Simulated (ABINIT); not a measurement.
# Excitons of Mg2Ge (Fm-3m): kernels and approximations, part 3 of 3

Aim: the absorption spectrum of Mg2Ge (Fm-3m) with electron-hole interaction, and what each part of the kernel does.

ABINIT 10.8.3; PBE and many-body steps on it, plane waves. Known limits of the many-body steps: not at the basis limit; mesh may overstate the screening; no spin-orbit coupling; coarse k mesh; bindings not settled in the k mesh.

So far. Step 12 (Empty states on the mesh, 6×6×6 mesh, 36 bands): On this mesh the gap is 0.211 eV.

The database entry behind the starting cell differs from later determinations by our own check (0.1 to 0.3 % short, probably kX units), so it need not match the best structure at ambient conditions.

## 14. Two recursion steps

Level of this step: Bethe-Salpeter equation on PBE with a scissors shift, plane waves, norm-conserving pseudopotentials (ABINIT).

The input, run.abi:

```
acell 3*1.0 Angstrom
rprim 
  -0.000000000000 3.189000000000 3.189000000000
  3.189000000000 -0.000000000000 3.189000000000
  3.189000000000 3.189000000000 -0.000000000000
ntypat 2
znucl 12 32
natom 3
typat 1 1 2
xred 
  0.250000000000 0.250000000000 0.250000000000
  0.750000000000 0.750000000000 0.750000000000
  0.000000000000 0.000000000000 0.000000000000
pp_dirpath "pseudos"
pseudos "Mg.upf, Ge.upf"
ecut 56
ngkpt 4 4 4
nshiftk 1
shiftk 0 0 0
kptopt 1
chksymbreak 0
istwfk *1
occopt 1
irdwfk 1
optdriver 99
bs_calctype 1
mbpt_sciss 0.269 eV
bs_loband 19
nband 23
bs_exchange_term 1
bs_coulomb_term 11
bs_coupling 0
bs_algorithm 2
bs_freq_mesh 0 4 0.05 eV
zcut 0.15 eV
ecuteps 4
ecutwfn 28
inclvkb 2
irdscr 1
bs_haydock_niter 2
indata_prefix "in"
outdata_prefix "out"
tmpdata_prefix "tmp"
```

Launch:

```sh
> OMP_NUM_THREADS=1 mpirun -n 4 abinit run.abi > log
```

Numbers of over 12 decimals in the logs are rounded to 6 here.

The log of the run:

```text
.Version 10.8.3 of ABINIT. v10.8.2 released Aug 2026.

 Symmetries : space group Fm -3 m (#225); Bravais cF (face-center cubic)
[... echo of the input left out ...]
== DATASET  1 ==================================================================
-   mpi_nproc: 4, omp_nthreads: 1 (-1 if OMP is not activated)

--- !DatasetInfo
iteration_state: {dtset: 1, }
dimensions: {natom: 3, nkpt: 8, mband: 23, nsppol: 1, nspinor: 1, nspden: 1, mpw: 3138, }
cutoff_energies: {ecut:  28.0, pawecutdg:  -1.0, }
electrons: {nelect:   4.20000000E+01, charge:   0.00000000E+00, occopt:   1.00000000E+00, tsmear:   1.00000000E-02, }

 Exciton: Calculation of dielectric properties by solving the Bethe-Salpeter equation
 in frequency domain and reciprocal space on a transitions basis set.
 Based on a program developed by L. Reining, V. Olevano, F. Sottile,
 S. Albrecht, and G. Onida. Incorporated in ABINIT by M. Giantomassi.

.Using double precision arithmetic ; gwpc =  8

[... cell and pseudopotentials left out ...]
--------------------------------------------------------------------------------

 ==== K-mesh for the wavefunctions ====
 Number of points in the irreducible wedge :     8
[... list of points left out ...]
 Together with 48 symmetry operations and time-reversal symmetry
 yields    64 points in the full Brillouin Zone.

 ==== Q-mesh for the screening function ====
 Number of points in the irreducible wedge :     8
[... list of points left out ...]
 Together with 48 symmetry operations and time-reversal symmetry
 yields    64 points in the full Brillouin Zone.

 vcoul_init : cutoff-mode = AUXILIARY_FUNCTION
 q-points for optical limit:   1
     1)      0.000010    0.000020    0.000030
 setmesh: FFT mesh size selected  =    27x   27x   27
[...]
q = (  1.107498  0.000000  0.000000) [r.l.u.]
 q = (  0.000000  1.107498  0.000000) [r.l.u.]
 q = (  0.000000  0.000000  1.107498) [r.l.u.]
 q = (  0.000000  0.959121  0.959121) [r.l.u.]
 q = (  0.959121  0.000000  0.959121) [r.l.u.]
 q = (  0.959121  0.959121  0.000000) [r.l.u.]
 Number of electrons calculated from density =   41.8684; Expected =   42.0000
 average of density, n =  0.095652
 r_s =    1.3565
 omega_plasma =   29.8335 [eV]

. Writing resonant excitonic Hamiltonian on file out_BSR; file size=   0.00 [Gb].
 Writing KS-RPA macroscopic dielectric function without local fields to file: out_RPA_NLF_MDF
 Writing GW-RPA macroscopic dielectric function without local fields to file: out_GW_NLF_MDF
 WARNING: Haydock algorithm did not converge within   2.00E-02 after 2 iterations.
 WARNING: Haydock algorithm did not converge within   2.00E-02 after 2 iterations.
 WARNING: Haydock algorithm did not converge within   2.00E-02 after 2 iterations.
 WARNING: Haydock algorithm did not converge within   2.00E-02 after 2 iterations.
 WARNING: Haydock algorithm did not converge within   2.00E-02 after 2 iterations.
 WARNING: Haydock algorithm did not converge within   2.00E-02 after 2 iterations.
 Writing EXC Macroscopic dielectric function to file: out_EXC_MDF

 Macroscopic dielectric function:
 omega [eV] <KS_RPA_nlf>  <GW_RPA_nlf>  <BSE>
   0.0000  39.8789   0.0000  34.9570   0.0000  18.0719   0.0000
   0.0500  39.9117   0.2077  34.9771   0.1242  18.1563  -2.9452
   0.1000  40.0104   0.4190  35.0373   0.2498  18.6328  -6.3064
[...]
0.4000  42.1523   2.0156  36.3078   1.1159  36.4772  -9.0902
   0.4500  42.8235   2.4035  36.6923   1.2982  36.8567  -7.9189

== END DATASET(S) ==============================================================
================================================================================

 -outvars: echo values of variables after computation  --------
           etotal      0.0000000000E+00
            nband          23
             nkpt           8
          spgroup         225
 [... the other variables as echoed above ...]

 Calculation completed.
```

Wall time 4.9 s (4 MPI ranks of AMD EPYC 9R45, shared host); peak memory 0.59 GiB.

The run ended normally, though the input holds a fault or crude settings.

The fault put into this input: two recursion steps.

## 15. The runs together

Times are wall times on 4 MPI ranks of AMD EPYC 9R45, shared host, good to a factor of about two.

```csv
run,mesh,transitions,broadening (eV),direct gap (eV),lowest state (eV),binding (eV),mesh cell's term (eV),tallest peak (eV),height,time
excitons,4×4×4,960,0.15,1.314,1.255,0.060,0.068,1.95,98.4,21 s
triplet (no exchange term),4×4×4,768,0.15,1.314,1.234,0.081,0.068,-,-,14 s
beyond Tamm-Dancoff,4×4×4,768,0.15,1.314,1.250,0.064,0.068,1.95,94.5,31 s
model screening,4×4×4,960,0.15,1.314,-,-,0.136,1.95,91.3,19 s
"denser, shifted k mesh (6×6×6)",6×6×6,3240,0.15,1.569,-,-,0.091,2.80,49.8,3.1 min
"denser, shifted k mesh (6×6×6)",6×6×6,3240,0.15,1.569,-,-,0.091,2.80,49.8,3.1 min
```

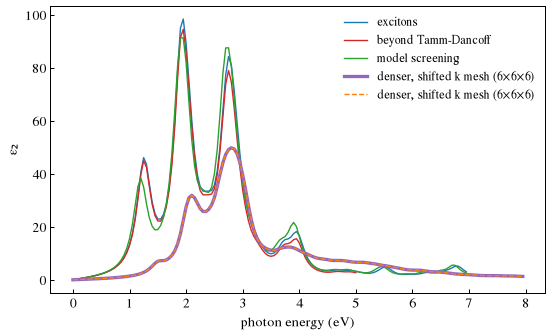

The spectra of the runs.

## 16. Outcome

```
excitons                       : lowest state 1.255 eV (not settled in the k mesh)
triplet (no exchange term)     : lowest state 1.234 eV (not settled in the k mesh)
beyond Tamm-Dancoff            : lowest state 1.250 eV (not settled in the k mesh)
model screening                : tallest peak 1.9 eV
denser, shifted k mesh (6×6×6) : tallest peak 2.8 eV
denser, shifted k mesh (6×6×6) : tallest peak 2.8 eV
```

What this shows: On the 4×4×4 mesh the lowest exciton lies at 1.255 eV, 0.060 eV below the direct gap; one cell of the mesh carries a screened Coulomb term of 0.07 eV, so this binding is not shown settled. The rigid shift leaves the direct gap −0.29 eV from the G0W0 value, so all exciton energies with it are off by about as much; bindings are little touched. Triplet (no exchange term), against «excitons (4×4×4)»: the lowest state moves by −0.021 eV (keys changed: nband, bs_exchange_term and bs_freq_mesh). Triplets are dark. Beyond Tamm-Dancoff, against «excitons (4×4×4)»: the lowest state stays within 0.01 eV (keys changed: nband, bs_coupling and bs_freq_mesh). Model screening, against «excitons (4×4×4)»: the tallest peak stays (keys changed: bs_coulomb_term, bs_algorithm, irdscr, mdf_epsinf, irdden, bs_haydock_niter and bs_haydock_tol). Denser, shifted k mesh (6×6×6), against «model screening (4×4×4)»: the tallest peak goes from 1.95 eV to 2.80 eV (keys changed: ngkpt, shiftk, kptopt, bs_freq_mesh and ecuteps). Denser, shifted k mesh (6×6×6), against «denser, shifted k mesh (6×6×6)»: the tallest peak stays. For «beyond Tamm-Dancoff» the program prints the energy to 0.01 eV alone, so further digits and smaller shifts mean nothing. A rigid shift treats all transitions alike. In the G0W0 table the openings from the upper filled bands to the empty bands at the same k run from +0.38 to +0.55 eV (median +0.49), where the shift is +0.27 eV, so peaks stand off by such differences. Lines within a few meV of each other can be one level split by numerical noise, or distinct levels. Screening is static and electronic alone, and only transitions inside the band window count. The many-body steps are scalar-relativistic: spin-orbit coupling is not in them.

[Paths, hosts, dates, memory and timing lines, banners, echoed tables and standing remarks are left out of the program output.]

[Logs are printed without paths, hosts, clocks, repeated set-up lines and the standing remarks that a program may print on its own settings, such as how far it seeks lower states.]

[Runs of the session that timed out or met a known fault of the program may be left out.]

[Hosts, paths, dates, database ids (printed as entryN), source tags and the programs' standing remarks are cut or masked in the printed files.]

[G0W0 gaps are taken among the corrected bands and points alone; a level outside them can change the order at an edge.]

[Where the unnamed code stands beside ABINIT at settings called matched, ABINIT's density can come from a denser mesh and the files from another edition; pairs whose starting gaps differed by over 0.03 eV were left out, so agreement reads better than it is.]
